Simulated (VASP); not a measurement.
# ReB2: the relaxed cell at several levels

Which functional gives the lattice of ReB2 as experiment finds it, and is a dearer one worth its cost? The levels: PBEsol, r2SCAN, r2SCAN + rVV10, optB88-vdW, vdW-DF-cx, AM05 and rev-vdW-DF2. Left out of this account: 1 further run (vcrelax: its energy ran away). The start is a cell from a database of measured crystal structures.

Calculated with VASP 6.6.1; PBEsol; plane waves and PAW (Re, B), in the first sound run; inputs show where later runs differ.

## 1. The structure

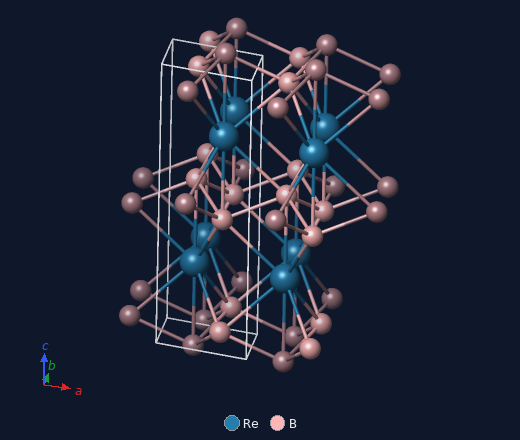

The cell as given, slightly off an axis (rhenium blue, boron pink). 2×2×1 cells are drawn. Some periodic images of atoms are drawn too.

## 2. Relaxation with PBEsol

Properties are meant for the cell that this level of theory prefers, so cell and atoms are relaxed first (ISIF = 3) until forces and stress are small; EDIFFG sets the threshold. PBEsol restores the gradient expansion of exchange and is tuned for the cells of solids.

INCAR reads:

```
SYSTEM = ReB2
PREC = Accurate
ENCUT = 520
EDIFF = 1E-06
NELM = 100
ISMEAR = -1
SIGMA = 0.05
LREAL = .FALSE.
ALGO = Normal
GGA = PS
NBANDS = 19
LASPH = .TRUE.
LORBIT = 11
LWAVE = .FALSE.
LCHARG = .FALSE.
KPAR = 4
IBRION = 2
NSW = 60
ISIF = 3
EDIFFG = -0.01
```

POSCAR reads:

```
ReB2
1.0
    2.9000000000      0.0000000000      0.0000000000
   -1.4500000000      2.5114736710      0.0000000000
    0.0000000000      0.0000000000      7.4780000000
Re B
2 4
Direct
    0.3333333333      0.6666666667      0.2500000000
    0.6666666667      0.3333333333      0.7500000000
    0.3333333333      0.6666666667      0.5480000000
    0.6666666667      0.3333333333      0.0480000000
    0.3333333333      0.6666666667      0.9520000000
    0.6666666667      0.3333333333      0.4520000000
```

KPOINTS reads:

```
Automatic mesh
0
Gamma
9 9 3
0 0 0
```

Potentials, in the order of the species: Re and B (PBE family, release 64).

Run with:

```bash
$ mpirun -np 4 vasp_std
```

The program printed:

```text
[banner, memory and clock lines left out]
running    4 mpi-ranks, on    1 nodes
 distrk:  each k-point on    1 cores,    4 groups
 distr:  one band on    1 cores,    1 groups

 POSCAR found type information on POSCAR ReB
 POSCAR found :  2 types and       6 ions
|                                                                             |
|               ----> ADVICE to this user running VASP <----                  |
|                                                                             |
|     You enforced a specific xc type in the INCAR file but a different       |
|     [... a line on the potential file left out ...]
|     I HOPE YOU KNOW WHAT YOU ARE DOING!                                     |
|                                                                             |

 LDA part: xc-table for (Slater+PW92), standard interpolation
 POSCAR, INCAR and KPOINTS ok, starting setup
 FFT: planning ... GRIDC
 FFT: planning ... GRID_SOFT
 FFT: planning ... GRID
 WAVECAR not read
 entering main loop
       N       E                     dE             d eps       ncg     rms          rms(c)
DAV:   1     0.716644140990E+02    0.71664E+02   -0.12563E+04  1771   0.155E+03
DAV:   2    -0.551352795884E+02   -0.12680E+03   -0.11884E+03  1713   0.424E+02
DAV:   3    -0.638961748355E+02   -0.87609E+01   -0.82313E+01  1640   0.177E+02
DAV:   4    -0.641329623119E+02   -0.23679E+00   -0.23289E+00  1653   0.145E+01
DAV:   5    -0.641378317346E+02   -0.48694E-02   -0.48416E-02  1648   0.254E+00    0.664E+01
DAV:   6    -0.579201644248E+02    0.62177E+01   -0.33363E+01  1808   0.106E+02    0.105E+01
DAV:   7    -0.576648950238E+02    0.25527E+00   -0.24720E+00  1792   0.272E+01    0.129E+01
DAV:   8    -0.575694278187E+02    0.95467E-01   -0.17419E-01  1760   0.620E+00    0.107E+00
DAV:   9    -0.575662244930E+02    0.32033E-02   -0.91056E-03  1576   0.897E-01    0.414E-01
DAV:  10    -0.575661966521E+02    0.27841E-04   -0.58806E-04  1656   0.306E-01    0.997E-02
DAV:  11    -0.578741790454E+02   -0.30798E+00   -0.29128E+00  1704   0.116E-01    0.814E-02
DAV:  12    -0.579981081370E+02   -0.12393E+00   -0.72391E+00   848   0.402E-01    0.130E-01
DAV:  13    -0.575661927642E+02    0.43192E+00   -0.41328E+00   712   0.403E-01    0.422E-02
DAV:  14    -0.575661901095E+02    0.26547E-05   -0.18444E-06   704   0.287E-02    0.221E-02
DAV:  15    -0.575661889981E+02    0.11114E-05   -0.12645E-06   760   0.406E-02    0.739E-03
DAV:  16    -0.575661892602E+02   -0.26205E-06   -0.32942E-06  1053   0.158E-02
   1 F= -.57566189E+02 E0= -.57560104E+02  d E =-.575662E+02
 curvature:   0.00 expect dE= 0.000E+00 dE for cont linesearch  0.000E+00
 trial: gam= 0.00000 g(F)=  0.105E-03 g(S)=  0.129E-01 ort = 0.000E+00 (trialstep = 0.100E+01)
 search vector abs. value=  0.130E-01
 bond charge predicted
       N       E                     dE             d eps       ncg     rms          rms(c)
DAV:   1    -0.575768759985E+02   -0.10687E-01   -0.10752E+00  1229   0.433E+01    0.340E+00
DAV:   2    -0.575663200274E+02    0.10556E-01   -0.31828E-02  1671   0.505E+00    0.659E-01
DAV:   3    -0.575644047925E+02    0.19152E-02   -0.38647E-03  1559   0.644E-01    0.158E-01
DAV:   4    -0.575641347672E+02    0.27003E-03   -0.74218E-04  1613   0.438E-01    0.101E-01
DAV:   5    -0.575641369000E+02   -0.21328E-05   -0.43325E-05  1645   0.111E-01    0.421E-02
DAV:   6    -0.575641378014E+02   -0.90134E-06   -0.21711E-05  1568   0.407E-02    0.629E-03
DAV:   7    -0.575641375356E+02    0.26578E-06   -0.35047E-07   687   0.192E-02
   2 F= -.57564138E+02 E0= -.57558968E+02  d E =0.205172E-02
[...]
3 F= -.57569048E+02 E0= -.57563382E+02  d E =-.285900E-02
[...]
4 F= -.57569028E+02 E0= -.57563629E+02  d E =0.202914E-04
[...]
5 F= -.57569275E+02 E0= -.57563741E+02  d E =-.226256E-03
 curvature:  -0.24 expect dE=-0.189E-04 dE for cont linesearch -0.383E-08
 trial: gam= 0.06973 g(F)=  0.691E-04 g(S)=  0.114E-04 ort = 0.431E-05 (trialstep = 0.796E+00)
 search vector abs. value=  0.866E-04
 bond charge predicted
       N       E                     dE             d eps       ncg     rms          rms(c)
DAV:   1    -0.575693109222E+02   -0.36303E-04   -0.24205E-03  1360   0.388E-01    0.213E-02
DAV:   2    -0.575693058589E+02    0.50633E-05   -0.67250E-05  1625   0.127E-01    0.281E-02
DAV:   3    -0.575693051378E+02    0.72111E-06   -0.49143E-07   663   0.187E-02
   6 F= -.57569305E+02 E0= -.57563786E+02  d E =-.306189E-04
 trial-energy change:   -0.000031  1 .order   -0.000031   -0.000064    0.000002
 step:   0.7758(harm=  0.7758)  dis= 0.00079  next Energy=   -57.569306 (dE=-0.313E-04)
 reached required accuracy - stopping structural energy minimisation
```

Wall time 45 s (4 MPI ranks of AMD EPYC 7R43, shared host); peak memory 0.7 GiB.

The logs omit lines about the potential files and the build; timing stands in the text.

From OUTCAR (step 2):

```text
ion  position               nearest neighbor table
   1  0.333  0.667  0.250-   3 2.23   5 2.23   4 2.26   6 2.26   4 2.26   6 2.26   4 2.26   6 2.26

  LATTYP: Found a hexagonal cell.
 ALAT       =     2.9000000000
 C/A-ratio  =     2.5786206897

 Subroutine GETGRP returns: Found 24 space group operations
 (whereof 12 operations were pure point group operations)

The static configuration has the point symmetry D_3d.
 The point group associated with its full space group is D_6h.

 Found     24 irreducible k-points:

   k-points           NKPTS =     24   k-points in BZ     NKDIM =     24   number of bands    NBANDS=     19

   dimension x,y,z NGX =    24 NGY =   24 NGZ =   56
   dimension x,y,z NGXF=    48 NGYF=   48 NGZF=  112

   ENCUT  =  520.0 eV  38.22 Ry    6.18 a.u.   5.39  5.39 13.90*2*pi/ulx,y,z

   NELECT =      26.0000    total number of electrons

 k-points in reciprocal lattice and weights: Automatic mesh
   0.00000000  0.00000000  0.00000000       0.004
   0.11111111  0.00000000  0.00000000       0.025
   0.22222222  0.00000000  0.00000000       0.025
   0.33333333  0.00000000  0.00000000       0.025
   0.44444444  0.00000000  0.00000000       0.025
   0.11111111  0.11111111  0.00000000       0.025
   0.22222222  0.11111111  0.00000000       0.049
   0.33333333  0.11111111  0.00000000       0.049
   0.44444444  0.11111111  0.00000000       0.025
[...]
0.33333333  0.22222222  0.33333333       0.099
   0.33333333  0.33333333  0.33333333       0.016

 average (electrostatic) potential at core
       1 -39.0860       2 -39.0860       3 -24.4125       4 -24.4125       5 -24.4125
       6 -24.4125

 E-fermi :   8.0429

 k-point     1 :       0.0000    0.0000    0.0000
  band No.  band energies     occupation
    ...
      8       5.3375      2.00000
      9       5.6465      2.00000
     10       5.6465      2.00000
     11       5.9015      2.00000
     12       5.9015      2.00000
     13       8.1998      0.08303
     14       8.1998      0.08303
     15      10.4162      0.00000
     16      10.4162      0.00000
     17      11.9637      0.00000
    ...

 k-point     2 :       0.1111    0.0000    0.0000
  band No.  band energies     occupation
    ...
     10       5.5465      2.00000
     11       5.8466      2.00000
     12       6.0662      2.00000
     13       7.4442      1.99999
     14       8.0576      0.85349
     15       9.8995      0.00000
     16      10.0778      0.00000
     17      12.7197      0.00000
     18      13.1113      0.00000
     19      13.2421      0.00000

 k-point     3 :       0.2222    0.0000    0.0000
  band No.  band energies     occupation
    ...
     10       5.1186      2.00000
     11       6.0246      2.00000
     12       6.4113      2.00000
     13       7.2113      2.00000
     14       7.6777      1.99865
     15       9.1991      0.00000
     16       9.6704      0.00000
     17      13.1440      0.00000
     18      13.1648      0.00000
     19      14.0396      0.00000

  Total        0.0121783      0.0121783      0.0102467      0.0000000      0.0000000     -0.0000000
  in kB        0.3604611      0.3604611      0.3032896      0.0000000      0.0000000     -0.0000000
  external PRESSURE =       0.3414039 kB  Pullay stress =       0.0000000 kB

  energy-cutoff  :      520.00
  volume of cell :       54.13
      direct lattice vectors                 reciprocal lattice vectors
     2.890179408  0.000000000  0.000000000     0.345999282  0.199762779 -0.000000000
    -1.445089704  2.502968789 -0.000000000    -0.000000000  0.399525557  0.000000000
     0.000000000 -0.000000000  7.482675321    -0.000000000 -0.000000000  0.133642041

 POSITION                                       TOTAL-FORCE (eV/Angst)
 -----------------------------------------------------------------------------------
     -0.00000      1.66865      1.87067         0.000000     -0.000000     -0.000000
      1.44509      0.83432      5.61201        -0.000000      0.000000     -0.000000
     -0.00000      1.66865      4.09858         0.000000     -0.000000      0.000513
      1.44509      0.83432      0.35724         0.000000     -0.000000      0.000513
     -0.00000      1.66865      7.12543        -0.000000      0.000000     -0.000513
      1.44509      0.83432      3.38409        -0.000000      0.000000     -0.000513
 -----------------------------------------------------------------------------------
    total drift:                               -0.000000      0.000000     -0.000000

  FREE ENERGIE OF THE ION-ELECTRON SYSTEM (eV)
  ---------------------------------------------------
  free  energy   TOTEN  =       -57.5693051378 eV

  energy  without entropy=      -57.5582674230  energy(sigma->0) =      -57.56378628

 reached required accuracy - stopping structural energy minimisation

 total charge
# of ion       s       p       d       tot
------------------------------------------
    1        0.575   0.794   5.059   6.428
    2        0.575   0.794   5.059   6.428
    3        0.681   1.283   0.000   1.964
    4        0.681   1.283   0.000   1.964
    5        0.681   1.283   0.000   1.964
    6        0.681   1.283   0.000   1.964
--------------------------------------------------
tot          3.875   6.719  10.119  20.713

[... 3 further parts left out ...]
```

The k-mesh is coarse for a metal. The PAW data sets were made with PBE, which is usual practice but a small mismatch for other functionals. The data set Re keeps the semicore shell frozen, which is cheaper and a little less accurate. The run keeps the 24 symmetry operations of its start, so it cannot find a distortion of lower symmetry.

Relaxation path:

```tsv
step	energy less that of the first step (eV)	largest force (eV/Å)	pressure (GPa)	volume (Å³)
1	0.0000	0.0233	-1.87	54.46
2	0.0021	0.0324	3.25	53.63
3	-0.0029	0.0280	0.31	54.10
4	-0.0028	0.0112	-0.34	54.16
5	-0.0031	0.0189	-0.01	54.13
6	-0.0031	0.0005	0.03	54.13
```

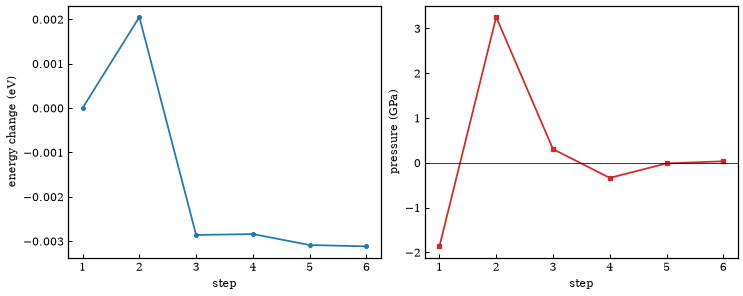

Energy and pressure along the relaxation.

```tsv
conventional cell, symmetrised	before	after	change
a (Å)	2.900	2.890	-0.3 %
b (Å)	2.900	2.890	-0.3 %
c (Å)	7.478	7.483	+0.1 %
volume (Å³/atom)	9.08	9.02	-0.6 %
```

Final coordinates:

```xyz
6
Lattice="2.8902 0.0000 0.0000 -1.4451 2.5030 0.0000 0.0000 0.0000 7.4827" Properties=species:S:1:pos:R:3 pbc="T T T"
Re    0.0000    1.6686    1.8707
Re    1.4451    0.8343    5.6120
B     0.0000    1.6686    4.0986
B     1.4451    0.8343    0.3572
B     0.0000    1.6686    7.1254
B     1.4451    0.8343    3.3841
```

Numbers from this step:

- electrons: 26
- bands: 19
- irreducible k-points: 24
- symmetry operations: 24
- free energy (TOTEN): -57.5693 eV
- energy at zero smearing: -57.5638 eV
- Fermi energy: 8.043 eV
- pressure: 0.03414 GPa
- metallic: yes
- SCF cycles over all ionic steps: 44

It ends with a largest force of 0.001 eV/Å and a pressure of 0.03 GPa. The volume lies -0.6 % from that of the database's start, which holds the thermal and zero-point expansion of its experiment. The conventional cell has a = 2.890 and c = 7.483 Å.

[end of part 1 of 3]

[Lines on the potential files, build, host, timing and source positions are cut from VASP's logs without a mark.]

[Logs are printed without paths, hosts, clocks, repeated set-up lines and the standing remarks that a program may print on its own settings, such as how far it seeks lower states.]

[Hosts, paths, dates, database ids (printed as entryN), source tags and the programs' standing remarks are cut or masked in the printed files.]

[A measured line is paired with the nearest computed mode of its activity, which favours agreement.]

[In band tables of VASP the shares of atoms and orbitals are scaled to a sum of 1 inside the atoms' spheres.]
